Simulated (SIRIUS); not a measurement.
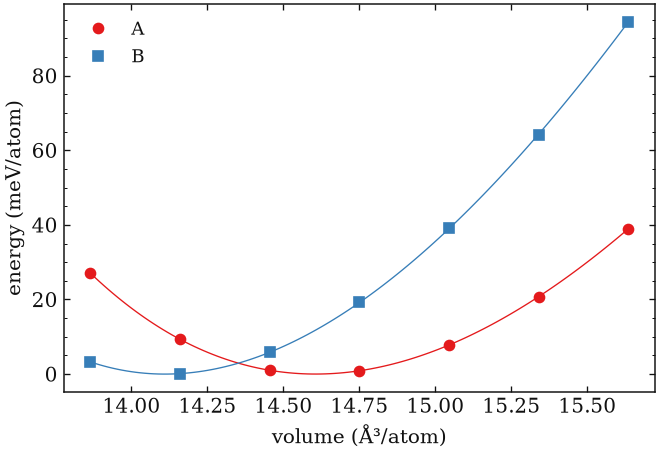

The figure compares two calculations of the energy against volume, each curve from its own zero. The first is for Pd, space group Fm-3m (No. 225).

The cell holds 1 atom.

Calculation (SIRIUS 7.12.0): all-electron LAPW DFT, no spin polarisation; energies at scaled volumes of the given cell, shape and fractions fixed, counted from the fit's minimum, third-order Birch-Murnaghan fit. Level: LDA.

- k mesh: 12×12×12
- occupations: Fermi–Dirac
- smearing width: 0.05 eV
- potentials: all electron FP LAPW
- program settings: basis apw+lo standard, gk cutoff 3.52 1/bohr, pw cutoff 20 1/bohr

In the second, the level changes from LDA to WC.

> Which of A and B is the second calculation, and what did the change do?

A. The equilibrium volume rises from 14.11 to 14.61 Å³/atom (+3.5 %) and the bulk modulus falls from 236 to 203 GPa (−14 %).

V0 and the bulk modulus come from third-order Birch–Murnaghan fits.

Wall times: LDA equation of state, 3.3 min; WC equation of state, 3.5 min. They ran on one thread of Intel Xeon Platinum 8259CL (Skylake/Cascade Lake). Each time covers all that its run computed. The hosts were shared with other jobs, which can slow a run.
